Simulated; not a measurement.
## TiO: single-point calculation

TiO (Pmc2₁, 4 atoms in the cell), computed with DFT PBEsol, scalar-relativistic, plane waves, PAW, PAW set soft_1, no spin polarisation.

The structure derives from an entry of the Crystallography Open Database. Figures and captions count atoms from 1; the log counts them from 0 in places.

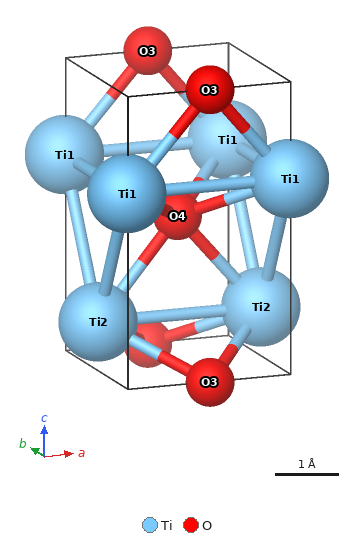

Fig. 1: The structure (ball-and-stick view of the cell of the calculation, set on other vectors, seen slightly off an axis; atoms are numbered from 1 in the order of the input). Near neighbours in the crystal (not all of them lie inside the picture): Ti has 6 O at 2.12 to 2.15 Å and 8 Ti at 2.74 to 2.84 Å; O has 6 Ti at 2.12 to 2.15 Å.

**Input file**
```yaml
crystal:
  lattice:
    - [-2.788597999, 0.0, 0.0]
    - [0.0, 0.0, -2.7937580332]
    - [0.0, -4.8299934161, 0.0]
  atoms:
    - { symbol: Ti, position: [1.0196514521, 0.0, 0.3333333333] }
    - { symbol: Ti, position: [0.4803485479, 0.0, 0.8333333333] }
    - { symbol: O, position: [-0.0117187418, 0.5, 0.0] }
    - { symbol: O, position: [0.5117187418, 0.5, 0.5] }
basis:
  ecutwfc: 520.0
kpoints:
  mp_grid: { grid: [16, 16, 10] }
hamiltonian:
  xc: pbesol
  pseudopotentials: { kind: paw, paw: { folder: soft_1 } }
scf:
  occupations: { method: gaussian, width: 0.15 }
output:
  forces: true
  stress: true
  eigenvalues: true
  write_density: true
  write_potential: true
  elf: true
  volumetric_format: npy
```

Launched with:
```bash
dft run input.yaml --threads 4 --pin off --max-ram 8192MiB --backend cpu --events-out ev --progress --plain --runs-dir out
```

**The program's output**
```
Warning: [file] the record states the generating functional pbe (its physics header spells it `PBE`), which answers neither for hamiltonian.xc's functional nor for the pbesol family's — results may be inconsistent (PPs are generated against a specific XC)
Warning: [file] the record states the generating functional pbe (its physics header spells it `PBE`), which answers neither for hamiltonian.xc's functional nor for the pbesol family's — results may be inconsistent (PPs are generated against a specific XC)
Engine: dft, x86_64-unknown-linux-gnu
Pseudopotentials: kind: paw
Pseudopotential: Ti, paw, valence charge 12, recommended cutoff 420 eV (normal), [file]
Pseudopotential: O, paw, valence charge 6, recommended cutoff 420 eV (normal), [file]
Functional definition: PBEsol
  exchange = pbesol_x
  correlation = pbesol_c
Crystal: 4 atoms, lattice volume = 37.629 Å³
Basis set: ecut = 520 eV, 1033 PW (Γ), exchange–correlation on 48×48×72 points (8 copies of the dense FFT grid, shifted against one another)
Bands: 22, of which v1, the nominal top of the filled ones, is band 18 counted from 1 (17 counted from 0)
Symmetry: 4 space group operations
Space group: Pmc21 (ITA 26), of the structure as read, at distance tolerance 3.4e-5 Å
k-points: 486 of 2560 (time reversal used)
Non-local potential: Ti, projectors of the file, l = 0: 3, l = 1: 2, l = 2: 3, l = 3: 1
Non-local potential: O, projectors of the file, l = 0: 2, l = 1: 2, l = 2: 1
PAW form: soft (Blöchl's): semilocal exchange-correlation on the pseudo side does not see the compensation charge
PAW frozen core: Ti, regenerated for the run's functional, and the local potential with it (the file was generated under x = pbe(κ = 0.804, μ = 0.2195149727645171), c = pbe(β = 0.06672455060314922))
PAW frozen core: O, regenerated for the run's functional, and the local potential with it (the file was generated under x = pbe(κ = 0.804, μ = 0.2195149727645171), c = pbe(β = 0.06672455060314922))
PAW one-centre angular grid: Ti, 590 points (default); XC on 64 Gauss nodes
PAW one-centre angular grid: O, 110 points (default); XC on 64 Gauss nodes
Initial density: superposition of atomic densities (chi_scale 0.1, normalization cell, long waves kept (reshape's long-wave potential 0.00 eV rms))
Initial wavefunctions: pseudopotential atomic-orbital guess
Functional: x = pbesol(κ = 0.804, μ = 0.12345679012345678), c = pbesol(β = 0.046)
SCF iter   1: F=—  HF=-6076.061531 eV  |F-HF|=—  |Δ(HF+E_count)|=         —  Δρ=1.36e-1  dr2=6.72e0  ethr=3.10e-3  ⟨swp⟩=4.4  Hψ=39127  notcnv=0
preconditioner: auto → Kerker (q_TF=auto, 2.708 Å⁻¹)  [metal: Δε(μ)=0.020 eV  Ē_g=8.996 eV  σ=0.150 eV  W_gap=0.07  n_scr=16 (ndim 8)  ℏωp=27.1 eV  f_vac=0.000  D(μ)=0.23/eV (n_scr^D=0)]
SCF iter   2: F=—  HF=-6074.895777 eV  |F-HF|=—  |Δ(HF+E_count)|=    1.17e0  Δρ=3.80e-2  dr2=6.06e-1  ethr=3.10e-3  ⟨swp⟩=2.3  Hψ=21407  notcnv=0
SCF iter   3: F=—  HF=-6074.846729 eV  |F-HF|=—  |Δ(HF+E_count)|=   4.90e-2  Δρ=1.84e-2  dr2=1.32e-1  ethr=1.68e-3  ⟨swp⟩=2.0  Hψ=16495  notcnv=0
SCF iter   4: F=—  HF=-6074.818452 eV  |F-HF|=—  |Δ(HF+E_count)|=   2.83e-2  Δρ=3.18e-3  dr2=3.34e-3  ethr=3.67e-4  ⟨swp⟩=2.4  Hψ=16775  notcnv=0
SCF iter   5: F=—  HF=-6074.818699 eV  |F-HF|=—  |Δ(HF+E_count)|=   2.47e-4  Δρ=7.33e-4  dr2=2.00e-4  ethr=9.27e-6  ⟨swp⟩=2.3  Hψ=19799  notcnv=0
SCF iter   6: F=—  HF=-6074.818674 eV  |F-HF|=—  |Δ(HF+E_count)|=   2.46e-5  Δρ=1.98e-4  dr2=1.35e-5  ethr=5.56e-7  ⟨swp⟩=2.5  Hψ=16995  notcnv=0
SCF iter   7: F=—  HF=-6074.818626 eV  |F-HF|=—  |Δ(HF+E_count)|=   4.77e-5  Δρ=4.97e-5  dr2=9.56e-7  ethr=3.75e-8  ⟨swp⟩=2.3  Hψ=15648  notcnv=0
SCF iter   8: F=-6074.818626 eV  HF=-6074.818626 eV  |F-HF|=5.93e-8  |Δ(HF+E_count)|=   2.05e-7  Δρ=1.60e-5  dr2=7.77e-8  ethr=2.78e-10  ⟨swp⟩=9.5  Hψ=74105  notcnv=0
SCF 1 converged in 8 iterations: F = -6074.818626 eV  dr2 = 7.77e-8
  greatest PAW one-centre occupation: 0.998 electrons in one spin orbital (limit 2), on the Ti atom at site 0 (counted from 0), in its partial waves of l = 0
SCF converged after 8 iterations
Free energy (F): -6074.818626 eV
Harris-Foulkes:  -6074.818626 eV  (|F-HF|=5.93e-8)
Internal energy: -6074.817472 eV  (E = F + TS)
E sigma→0 (E₀):  -6074.818049 eV
Entropy (-TS):   -0.001154 eV (-0.289 meV/atom)
Fermi energy:    17.357703 eV
--- Per-component energies (eV) ---
  E_band       = -184.371047
  E_kinetic    = 905.676281
  E_local      = -1878.598531  (includes V_loc(G=0)·N_el)
  E_nonlocal   = 231.459234
  E_hartree    = 733.429767
  E_xc         = -375.256673
  E_vxc        = -476.138816  (∫ρ·V_xc dr)
  E_paw        = -2348.957544  (= ΣΔE_a)
  E_vpaw       = -433.637799  (= ΣTr[D̂ρ^β])
  E_aug_tail   = 0.000354  (compensation charges beyond the density's cutoff)
  E_ewald      = -3342.919706
  E_core_change = 0.349345  (= ΣΔE_core)
  E_smearing   = -0.001154  (= −TS)
  E_closure    = -0.000000  (closes the sum)
  Σ components = -6074.818626   (vs F -6074.818626, Δ=0.00e0)
--- Forces (eV/Å), atoms counted from 1 ---
  atom   1  Ti     0.77849359    -0.00056667     0.00000000
  atom   2  Ti    -0.77849359    -0.00056667     0.00000000
  atom   3  O     -0.15367373     0.00056687     0.00000000
  atom   4  O      0.15367373     0.00056687     0.00000000
  max |Σ_I F_I| component: 4.02e-7 eV/Å
--- Stress (GPa, compression-positive) ---
       -0.070462      -0.000000      -0.000000
       -0.000000       0.776970      -0.000000
       -0.000000      -0.000000       0.027754
  P = ⅓ Tr σ = 0.2448 GPa (2.448 kbar)
--- Band table (eV; the first three rows and the last of 486) ---
  k-point 0: bands = ["-40.0962", "-39.9413", "-16.9559", "-16.3703", "-16.2330", "-16.1854", "-15.9923", "-15.9803", "-4.6636", "-3.2648", "8.1655", "10.7211", "11.5354", "11.5924", "11.8541", "11.9016", "14.3293", "14.8205", "19.0265", "19.0609", "19.0949", "19.1033"]
  k-point 1: bands = ["-40.0925", "-39.9451", "-16.9338", "-16.3670", "-16.2364", "-16.1818", "-16.0050", "-15.9969", "-4.6298", "-3.3003", "8.2286", "10.7450", "11.4224", "11.6014", "11.8213", "11.8838", "14.3825", "14.8574", "18.9997", "19.0723", "19.0868", "19.2163"]
  k-point 2: bands = ["-40.0816", "-39.9563", "-16.8692", "-16.3573", "-16.2463", "-16.1739", "-16.0734", "-16.0103", "-4.5320", "-3.4028", "8.4146", "10.8150", "11.0964", "11.6272", "11.7278", "11.8556", "14.5317", "14.9558", "18.8350", "18.9867", "19.1057", "19.3468"]
  k-point 485: bands = ["-39.8689", "-39.8689", "-16.8352", "-16.8352", "-16.7490", "-16.7490", "-16.1068", "-16.1068", "-3.4310", "-3.4310", "9.1708", "9.1708", "9.2849", "9.2849", "10.5777", "10.5777", "16.6292", "16.6292", "19.2275", "19.2275", "20.4320", "20.4320"]
```

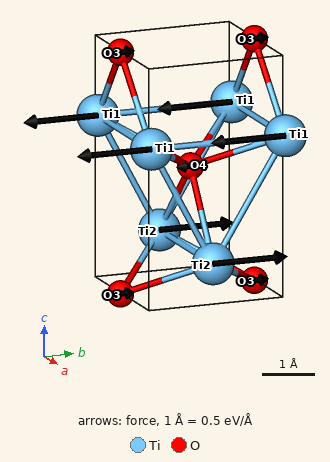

Fig. 2: Forces on the atoms as black arrows (ball-and-stick view of the cell of the calculation, set on other vectors, seen slightly off an axis; atoms are numbered from 1 in the order of the input). The largest act on Ti1, Ti2 (0.78 eV/Å). The geometry is not a stationary point of this energy.

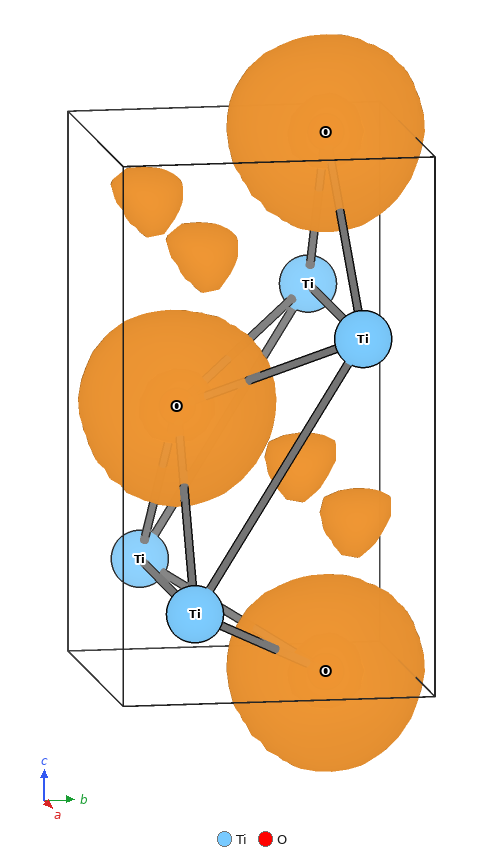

Fig. 3: Isosurface of the electron localisation function at 0.65 (orange), seen slightly off an axis. Only the valence region is drawn (cores and ρ < 0.01 e/Å³ removed). Sticks mark near contacts. The outline is the cell set on symmetry axes. Profiles from the grid: Ti–O (2.12 Å): the ELF is about 0.10 at the midpoint (no shared pair; the contact is polar). Ti–Ti (2.74 Å): the ELF is about 0.25 at the midpoint; no localised pair between them. The fields are those of the smooth PAW valence density.

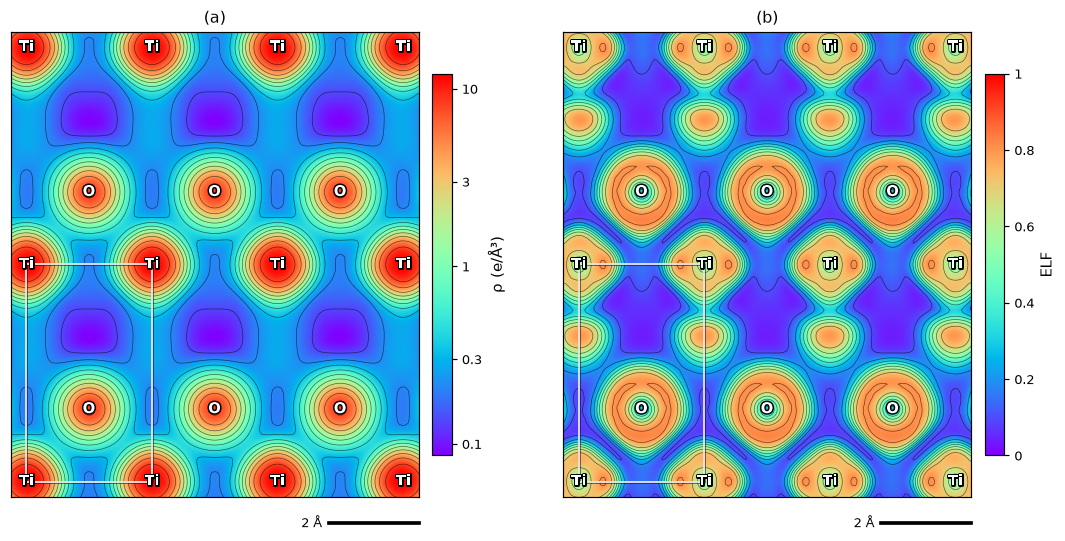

Fig. 4: (a) valence pseudo-density; (b) electron localisation function on the (010) plane of the conventional cell. Ti–O (2.13 Å): ρ at the midpoint is about 0.44 e/Å³; the ELF is about 0.10 at the midpoint; no shared pair; the contact is polar. Ti–Ti (2.79 Å): the density is about 0.2 e/Å³ at the midpoint; the ELF is about 0.15 at the midpoint; no localised pair between them. Away from the nuclei the density in this plane falls to 0.09 e/Å³ at its lowest. The strong features right at Ti lie inside the PAW spheres (semicore, d or f shells) and say nothing about bonding.

**Summary**

```json
{"quantity": "outcome", "value": "converged"}
{"quantity": "space group (tolerance 0.01 Å)", "value": "Pmc2₁ (26)"}
{"quantity": "electrons treated", "value": "36"}
{"quantity": "free energy", "value": "−6074.8186 eV"}
{"quantity": "Fermi energy", "value": "17.358 eV"}
{"quantity": "gap on the k-point mesh", "value": "none (metallic)"}
{"quantity": "pressure", "value": "0.24 GPa"}
{"quantity": "largest force (length of the vector)", "value": "0.778 eV/Å"}
{"quantity": "hardware", "value": "4 threads of AMD EPYC (Zen 3), 32 GiB of memory available, shared host"}
{"quantity": "wall time", "value": "26 s (CPU time 95 s)"}
{"quantity": "peak memory", "value": "0.83 GiB"}
```

**Remarks**

The program warns: the PAW datasets were made with another functional.
